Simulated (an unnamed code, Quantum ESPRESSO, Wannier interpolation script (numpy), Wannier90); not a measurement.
**FePt: Hall response at cheaper and tighter settings**

Aim: repeat the whole chain for FePt with tighter settings, and see what each step buys.

Main program and level: unnamed code; PBE, plane waves, spinors with spin–orbit coupling; Wannier interpolation.

**What experiment says.** Anomalous Hall conductivity: 1267 S/cm in size; the part that does not scale with the conductivity (intrinsic and side jump) in epitaxial L1₀ films, from K. M. Seemann et al., arXiv:0811.1258 (2008).

This is a report of a sequence of runs, with most program output left out.

## Step 1: The starting structure

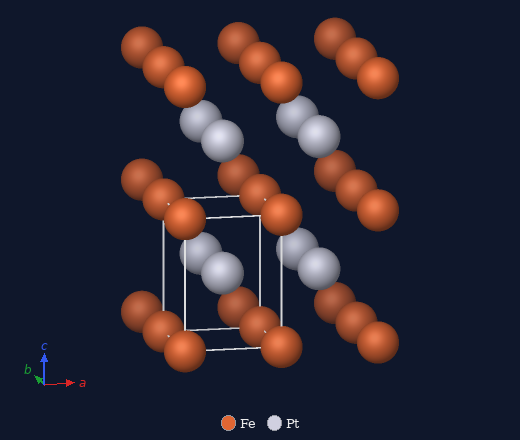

The starting structure, seen slightly off an axis (iron orange, platinum light grey). 2×2×2 cells are drawn. Some periodic images of atoms are drawn too.

The cell is taken from the Crystallography Open Database. 

## Step 2: The state with spin–orbit coupling, the unnamed code

Anomalous and spin Hall currents need spin–orbit coupling here, so the states are spinors from the start. The run fixes the density and the energy scale for the windows of the Wannier step. With the coupling on, the direction of the moments lowers the symmetry and decides which components may be finite. A path through the zone is solved too, as a test for the model.

Starting order: parallel moments, majority spin along (0.00, 0.00, 1.00).

File input.yaml:

```yaml
crystal:
  lattice:
    - [2.7235, 0.0, 0.0]
    - [0.0, 2.7235, 0.0]
    - [0.0, 0.0, 3.72]
  atoms:
    - { symbol: Fe, position: [0.0, 0.0, 0.0], spin: 2.8, spin_axis: [0.0, 0.0, 1.0] }
    - { symbol: Pt, position: [0.5, 0.5, 0.5] }
kpoints:
  mp_grid: { grid: [6, 6, 5] }
  band_path:
    path:
      - [0.0, 0.0, 0.0]
      - [0.0, 0.5, 0.0]
      - [0.5, 0.5, 0.0]
      - [0.0, 0.0, 0.0]
      - [0.0, 0.0, 0.5]
      - [0.0, 0.5, 0.5]
    npoints: 15
scf:
  occupations: { method: fermi_dirac, width: 0.05 }
  n_extra_bands: 20
  max_iter: 120
hamiltonian:
  xc: pbe
  pseudopotentials: { kind: nc_fr }
magnetization:
  noncollinear: true
  spin_orbit: true
basis:
  ecutwfc: 860.0
output:
  write_bands: true
  eigenvalues: true
checkpoint:
  write: ck
```

The run is started by

```console
dft run input.yaml --threads 16 --pin off --max-ram 30720MiB --backend cpu --events-out ev --progress --plain --runs-dir out
```

It took 3.4 s on 16 threads of Intel Xeon 6975P-C (Granite Rapids), shared host; peak memory 1.2 GiB; 46 s of CPU time.

Read from the output:

```
Fermi energy  : 20.78 eV
magnetization : 3.342 μB
```

The run ends ferromagnetic, in the typed pattern.

The cutoff lies under the one recommended for these potentials, to save time; total energies need not be converged at it.

## Step 3: Overlaps and projections

The dense sums are done on a tight-binding model made from this coarse mesh. The frozen window covers the Fermi energy, where the model has to be best; the outer window reaches high to give the trial orbitals states to project on.

Trial orbitals: Fe 4s, Fe 4p, Fe 3d, Pt 6s, Pt 6p and Pt 5d (36 spinor functions). The windows are counted from the Fermi energy of the run before: outer to 43.2 eV above it, frozen to 2.0 eV.

input.yaml, the sections that differ from step 2:

```yaml
kpoints:
  mp_grid: { grid: [6, 6, 5] }
checkpoint:
  read: ck
  post_process_only: true
output:
  wannier:
    kmesh: [4, 4, 3]
    projections:
      - { species: Fe, l: s, shell: 4 }
      - { species: Fe, l: p, shell: 4 }
      - { species: Fe, l: d, shell: 3 }
      - { species: Pt, l: s, shell: 6 }
      - { species: Pt, l: p, shell: 6 }
      - { species: Pt, l: d, shell: 5 }
    seedname: w
    disentanglement: { window: [10.92, 64.03], frozen_window: [10.92, 22.78] }
# crystal, scf, hamiltonian, magnetization, basis: as in step 2
```

It took 5.3 s on 16 threads; peak memory 1.8 GiB.

The run warns that some states missed the solver's threshold; the test on the path below shows whether that reached the model.

The run wrote the overlaps, projections and energies for the next step.

## Step 4: Berry-phase sums

The Berry curvature peaks sharply where spin–orbit coupling splits states near the Fermi energy, so the sum is repeated on finer meshes, and a temperature smooths the occupation step.

A script picks the subspace from the projections, lowers the spread by a short descent, and takes spin and orbital operators from the orthonormalised projections. Pairs of states closer than 0.02 eV are damped in the spin and orbital sums (the key broadening serves the optics alone). Meshes are rounded to multiples of the Wannier mesh, and the results are averaged over the point group, which imposes its zeros and equalities. The tops of the windows are set anew from the energies on the Wannier mesh. Vectors are given as (σ_yz, σ_zx, σ_xy). The axis is that of the majority spin, which the programs print as a positive magnetization (up less down electrons); the magnetic moment of electrons points against their spin, so papers that count along it give the other sign.

File berry.in:

```
seed = w
model = projections
fermi_energy = 20.77917
temperature = 300
threads = 16
electrons = 18
moments = 0.000 0.000 2.855  0.000 0.000 0.364
meshes = 36 36 27  76 76 57  116 116 87
reduce_mesh = true
outer_window = 10.92 63.55
frozen_window = 10.92 22.78
subspace_iterations = 15
spread_steps = 150
start = atomic
broadening = 0.05
plane = -0.0 -0.5 -0.5  0 1 0  0 0 1
plane_points = 61
node_window = 0.2
node_mesh = 14
tight_binding_limit = true
bands_file = bands.tsv
path = 0 0 0  0 0.5 0  0.5 0.5 0  0 0 0  0 0 0.5  0 0.5 0.5
check_window = 1.5
```

The run is started by

```console
python berry.py berry.in
```

It took 48 s on 16 threads; peak memory 0.31 GiB; 8.3 min of CPU time.

The model follows the run's bands within 1.5 eV of the Fermi energy to 28 meV r.m.s. and 253 meV at worst, inside the 50 and 400 meV that were set as limits.

On the meshes from coarse to fine the Hall conductivity along the spin axis at 300 K reads -778, -821 and -784 S/cm. The last step changes it by about 5 %.

On the meshes from coarse to fine the spin Hall component z:xy at 300 K reads 342, 340 and 342 (hbar/e) S/cm. The last step changes it by under 1 %, so at the Fermi energy the sum has settled for this model.

T = 300 K, mesh [116, 116, 87]. Anomalous Hall conductivity, xy against shift of the Fermi energy, zero at the neutral filling:

| shift of the Fermi energy (eV) | anomalous Hall conductivity, xy (S/cm) |
| --- | --- |
| -1.50 | -1099 |
| -1.25 | -1288 |
| -1.00 | -1925 |
| -0.75 | -1994 |
| -0.50 | -1429 |
| -0.25 | -991 |
| 0.00 | -784 |
| 0.25 | -653 |
| 0.50 | 25 |
| 0.75 | 12.7 |
| 1.00 | 71.8 |
| 1.25 | 1250 |
| 1.50 | 633 |

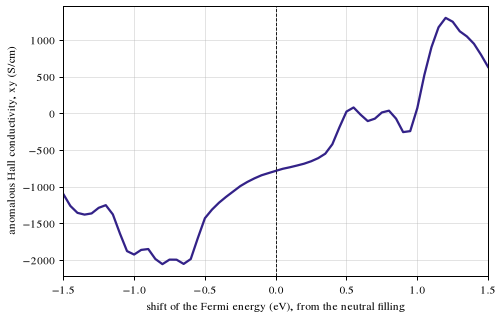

Anomalous Hall conductivity, xy against shift of the Fermi energy.

T = 300 K, mesh [116, 116, 87]. Spin Hall conductivity, z:xy against shift of the Fermi energy, zero at the neutral filling:

| shift of the Fermi energy (eV) | spin Hall conductivity, z:xy ((hbar/e) S/cm) |
| --- | --- |
| -1.4 | 610 |
| -1.2 | 692 |
| -1.0 | 665 |
| -0.8 | 576 |
| -0.6 | 880 |
| -0.4 | 640 |
| -0.2 | 426 |
| 0.0 | 342 |
| 0.2 | 312 |
| 0.4 | 316 |
| 0.6 | 422 |
| 0.8 | 498 |
| 1.0 | 545 |
| 1.2 | 650 |
| 1.4 | 591 |

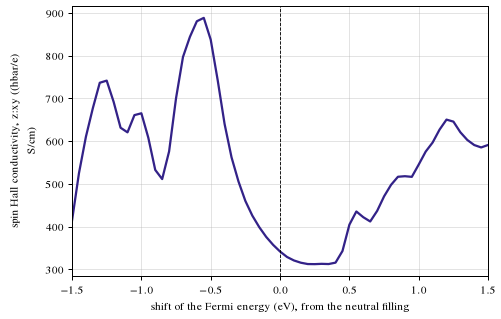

Spin Hall conductivity, z:xy against shift of the Fermi energy.

## Step 5: SCF on spinors, the unnamed code

The chain is run anew with the cutoff, the self-consistent mesh, the Wannier mesh and the top of the frozen window raised together, so their effects aren't told apart.

Starting order: parallel moments, majority spin along (0.00, 0.00, 1.00).

input.yaml, the sections that differ from step 3:

```yaml
kpoints:
  mp_grid: { grid: [8, 8, 6] }
  band_path:
    path:
      - [0.0, 0.0, 0.0]
      - [0.0, 0.5, 0.0]
      - [0.5, 0.5, 0.0]
      - [0.0, 0.0, 0.0]
      - [0.0, 0.0, 0.5]
      - [0.0, 0.5, 0.5]
    npoints: 15
basis:
  ecutwfc: 980.0
output:
  write_bands: true
  eigenvalues: true
checkpoint:
  write: ck
# crystal, scf, hamiltonian, magnetization: as in step 3
```

The run is started by

```console
dft run input.yaml --threads 16 --pin off --max-ram 30720MiB --backend cpu --events-out ev --progress --plain --runs-dir out
```

The job ended after 6 s (16 threads; peak memory 1.5 GiB; 83 s of CPU time).

Numbers from this step:

```yaml
fermi_energy: 20.69 eV
magnetization: 3.359 μB
```

The run ends ferromagnetic, in the typed pattern.

Against the run before, the free energy moves by -539 meV an atom.

## Step 6: The Wannier set

The Wannier step is made anew for this run.

Trial orbitals: Fe 4s, Fe 4p, Fe 3d, Pt 6s, Pt 6p and Pt 5d (36 spinor functions). The windows are counted from the Fermi energy of the run before: outer to 43.2 eV above it, frozen to 3.0 eV.

input.yaml, the sections that differ from step 5:

```yaml
kpoints:
  mp_grid: { grid: [8, 8, 6] }
checkpoint:
  read: ck
  post_process_only: true
output:
  wannier:
    kmesh: [5, 5, 4]
    projections:
      - { species: Fe, l: s, shell: 4 }
      - { species: Fe, l: p, shell: 4 }
      - { species: Fe, l: d, shell: 3 }
      - { species: Pt, l: s, shell: 6 }
      - { species: Pt, l: p, shell: 6 }
      - { species: Pt, l: d, shell: 5 }
    seedname: w
    disentanglement: { window: [10.92, 63.94], frozen_window: [10.92, 23.69] }
# crystal, scf, hamiltonian, magnetization, basis: as in step 5
```

It took 9.7 s on 16 threads; peak memory 2.4 GiB; 1.8 min of CPU time.

The run warns that some states missed the solver's threshold; the test on the path below shows whether that reached the model.

The run wrote the overlaps, projections and energies for the next step.

## Step 7: Berry-phase sums

The script again builds its own model from the overlaps and sums it.

File berry.in:

```
seed = w
model = projections
fermi_energy = 20.68937
temperature = 300
threads = 16
electrons = 18
moments = 0.000 -0.000 2.866  0.000 0.000 0.369
meshes = 35 35 28  75 75 60  110 110 88
reduce_mesh = true
outer_window = 10.92 63.54
frozen_window = 10.92 23.69
subspace_iterations = 15
spread_steps = 150
start = atomic
broadening = 0.1
plane = -0.0 -0.5 -0.5  0 1 0  0 0 1
plane_points = 61
node_window = 0.2
node_mesh = 14
tight_binding_limit = true
bands_file = bands.tsv
path = 0 0 0  0 0.5 0  0.5 0.5 0  0 0 0  0 0 0.5  0 0.5 0.5
check_window = 1.5
```

The run is started by

```console
python berry.py berry.in
```

Run time: 52 s. Hardware: 16 threads; peak memory 0.46 GiB; 9.2 min of CPU time.

Counting electrons on the dense mesh moves the Fermi energy by +62 meV from the typed one; the mesh and smearing of the self-consistent run and the miss of the model all enter. All sums of the script use the moved value.

The model follows the run's bands within 1.5 eV of the Fermi energy to 19 meV r.m.s. and 166 meV at worst, inside the 50 and 400 meV that were set as limits.

On the meshes from coarse to fine the Hall conductivity along the spin axis at 300 K reads -823, -830 and -827 S/cm. The last step changes it by under 1 %, so at the Fermi energy the sum has settled for this model.

On the meshes from coarse to fine the spin Hall component z:xy at 300 K reads 356, 351 and 349 (hbar/e) S/cm. The last step changes it by under 1 %, so at the Fermi energy the sum has settled for this model.

## Step 8: Self-consistent run, the unnamed code

Starting order: parallel moments, majority spin along (0.00, 0.00, 1.00).

input.yaml, the sections that differ from step 6:

```yaml
kpoints:
  mp_grid: { grid: [10, 10, 7] }
  band_path:
    path:
      - [0.0, 0.0, 0.0]
      - [0.0, 0.5, 0.0]
      - [0.5, 0.5, 0.0]
      - [0.0, 0.0, 0.0]
      - [0.0, 0.0, 0.5]
      - [0.0, 0.5, 0.5]
    npoints: 15
basis:
  ecutwfc: 1220.0
output:
  write_bands: true
  eigenvalues: true
checkpoint:
  write: ck
# crystal, scf, hamiltonian, magnetization: as in step 6
```

The run is started by

```console
dft run input.yaml --threads 16 --pin off --max-ram 30720MiB --backend cpu --events-out ev --progress --plain --runs-dir out
```

It took 8 s on 16 threads; peak memory 2 GiB.

Read from the output:

| Item | Value |
| --- | --- |
| Fermi energy | 20.79 eV |
| magnetization | 3.336 μB |

The run ends ferromagnetic, in the typed pattern.

Against the run before, the free energy moves by -89 meV an atom.

## Step 9: Overlaps and projections

Trial orbitals: Fe 4s, Fe 4p, Fe 3d, Pt 6s, Pt 6p and Pt 5d (36 spinor functions). The windows are counted from the Fermi energy of the run before: outer to 43.2 eV above it, frozen to 4.0 eV.

input.yaml, the sections that differ from step 8:

```yaml
kpoints:
  mp_grid: { grid: [10, 10, 7] }
checkpoint:
  read: ck
  post_process_only: true
output:
  wannier:
    kmesh: [6, 6, 5]
    projections:
      - { species: Fe, l: s, shell: 4 }
      - { species: Fe, l: p, shell: 4 }
      - { species: Fe, l: d, shell: 3 }
      - { species: Pt, l: s, shell: 6 }
      - { species: Pt, l: p, shell: 6 }
      - { species: Pt, l: d, shell: 5 }
    seedname: w
    disentanglement:
      window: [10.92, 64.04]
      frozen_window: [10.92, 24.79]
      conv_tol: 1.0e-07
      mix: 1.0
    minimise: true
    conv_tol: 1.0e-05
    max_iter: 1500
    write_tb: true
    ahc: { kmesh: [18, 18, 15], sigma_tolerance_s_per_cm: 50.0 }
# crystal, scf, hamiltonian, magnetization, basis: as in step 8
```

The job ended after 28 s (16 threads; peak memory 3.1 GiB).

This step gave:

| Item | Value |
| --- | --- |
| gauge-invariant spread | 25.50 Å² |
| total spread | 32.05 Å² |
| line searches of the spread | 42 |
| subspace iterations | 115 |
| mean miss of frozen states between mesh points | 0.003900 eV |

The run warns that some states missed the solver's threshold; the test on the path below shows whether that reached the model.

## Step 10: Interpolation on dense meshes

File berry.in:

```
seed = w
model = projections
fermi_energy = 20.78820
temperature = 300
threads = 16
electrons = 18
moments = 0.000 -0.000 2.855  0.000 -0.000 0.361
meshes = 36 36 30  72 72 60  108 108 90
reduce_mesh = true
outer_window = 10.92 63.54
frozen_window = 10.92 24.79
subspace_iterations = 15
spread_steps = 150
start = atomic
broadening = 0.1
plane = -0.5 -0.5 -0.0  1 0 0  0 1 0
plane_points = 61
node_window = 0.2
node_mesh = 14
tight_binding_limit = true
bands_file = bands.tsv
path = 0 0 0  0 0.5 0  0.5 0.5 0  0 0 0  0 0 0.5  0 0.5 0.5
check_window = 1.5
```

The run is started by

```console
python berry.py berry.in
```

It took 59 s on 16 threads; peak memory 0.7 GiB; 9.2 min of CPU time.

Counting electrons on the dense mesh moves the Fermi energy by -28 meV from the typed one; the mesh and smearing of the self-consistent run and the miss of the model all enter. All sums of the script use the moved value.

The model follows the run's bands within 1.5 eV of the Fermi energy to 3.9 meV r.m.s. and 20 meV at worst, inside the 50 and 400 meV that were set as limits.

On the meshes from coarse to fine the Hall conductivity along the spin axis at 300 K reads -850, -841 and -855 S/cm. The last step changes it by about 2 %, so at the Fermi energy the sum has settled for this model.

On the meshes from coarse to fine the spin Hall component z:xy at 300 K reads 345, 332 and 334 (hbar/e) S/cm. The last step changes it by under 1 %, so at the Fermi energy the sum has settled for this model.

## Step 11: Trends

| run | Hall conductivity along the spin axis (S/cm) | spin Hall conductivity ((hbar/e) S/cm) | miss along the path near the Fermi energy, r.m.s. (eV) | core-minutes |
| --- | --- | --- | --- | --- |
| 860 eV, SCF 6×6×5, Wannier 4×4×3 | -784 | 342 | 0.0278 | 15 |
| 980 eV, SCF 8×8×6, Wannier 5×5×4 | -827 | 349 | 0.0189 | 18 |
| 1220 eV, SCF 10×10×7, Wannier 6×6×5 | -855 | 334 | 0.00387 | 25 |

The runs together. Anomalous Hall conductivity against shift of the Fermi energy, zero at the neutral filling:

| shift of the Fermi energy (eV) | 860 eV, SCF 6×6×5, Wannier 4×4×3 (S/cm) | 980 eV, SCF 8×8×6, Wannier 5×5×4 (S/cm) | 1220 eV, SCF 10×10×7, Wannier 6×6×5 (S/cm) |
| --- | --- | --- | --- |
| -1.4 | -1356 | -1371 | -1403 |
| -1.2 | -1251 | -1387 | -1455 |
| -1.0 | -1925 | -1646 | -1725 |
| -0.8 | -2055 | -2026 | -2138 |
| -0.6 | -1986 | -2072 | -2273 |
| -0.4 | -1217 | -1288 | -1318 |
| -0.2 | -934 | -1059 | -1043 |
| 0.0 | -784 | -827 | -855 |
| 0.2 | -686 | -672 | -696 |
| 0.4 | -421 | -384 | -370 |
| 0.6 | -18.4 | 127 | 126 |
| 0.8 | 36.9 | -64.1 | -94.4 |
| 1.0 | 71.8 | 250 | 169 |
| 1.2 | 1302 | 1165 | 1163 |
| 1.4 | 949 | 1066 | 1066 |

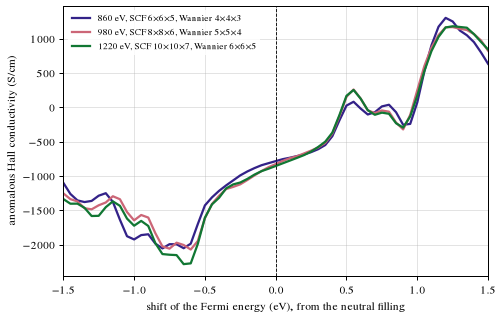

Anomalous Hall conductivity against shift of the Fermi energy.

## Step 12: Summary of results

```yaml
hall_conductivity_along_the_spin_axis_860_ev_scf_6x6x5_wannier_4x4x3: -784 S/cm
hall_conductivity_along_the_spin_axis_980_ev_scf_8x8x6_wannier_5x5x4: -827 S/cm
hall_conductivity_along_the_spin_axis_1220_ev_scf_10x10x7_wannier_6x6x5: -855 S/cm
```

**Reading.** From the first to the last of the runs compared the Hall conductivity along the spin axis goes from -784 to -855 S/cm, at 1.7 times the cost; the last two runs agree within 4 %. The spin Hall value goes 342 → 349 → 334. Some of the Wannier steps also ran the program's own minimisation, which adds to their cost and isn't used in the sums. Even the last cutoff lies under the one recommended for the potentials. The net moment goes 3.34 → 3.36 → 3.34 μB, and the miss along the path 28 → 19 → 3.9 meV. Only the intrinsic part is computed; wherever there are carriers, scattering adds side-jump and skew parts of either sign. The typed magnetic state was kept.

Computed beside measured (sizes):

| run | computed (S/cm) | measured | ratio |
| --- | --- | --- | --- |
| 860 eV, SCF 6×6×5, Wannier 4×4×3 | 784 | 1267 | 0.62 |
| 980 eV, SCF 8×8×6, Wannier 5×5×4 | 827 | 1267 | 0.65 |
| 1220 eV, SCF 10×10×7, Wannier 6×6×5 | 855 | 1267 | 0.67 |

Verdict: The last run gives 0.67 of the measured value, the right size but not more. The cited paper computes 818 S/cm itself, close to the value here, so the miss is not peculiar to this run. The measured part still holds the side jump, and samples differ; the intrinsic part is sensitive to where the functional puts states near the Fermi energy.

[Logs and program files are shortened in this print: banners, set-up blocks, solver, clock and traceback lines can be left out without a mark of their own.]

[Logs are printed without paths, hosts, clocks, repeated set-up lines and the standing remarks that a program may print on its own settings, such as how far it seeks lower states.]

[Hosts, paths, dates, database ids (printed as entryN), source tags and the programs' standing remarks are cut or masked in the printed files.]

[Where a cell is said to come from a database of computed structures, the database is the Materials Project.]

[Lattice constants of own cells that a recipe calls measured were typed without a cited source.]

[This study's Quantum ESPRESSO runs used version 7.5.]
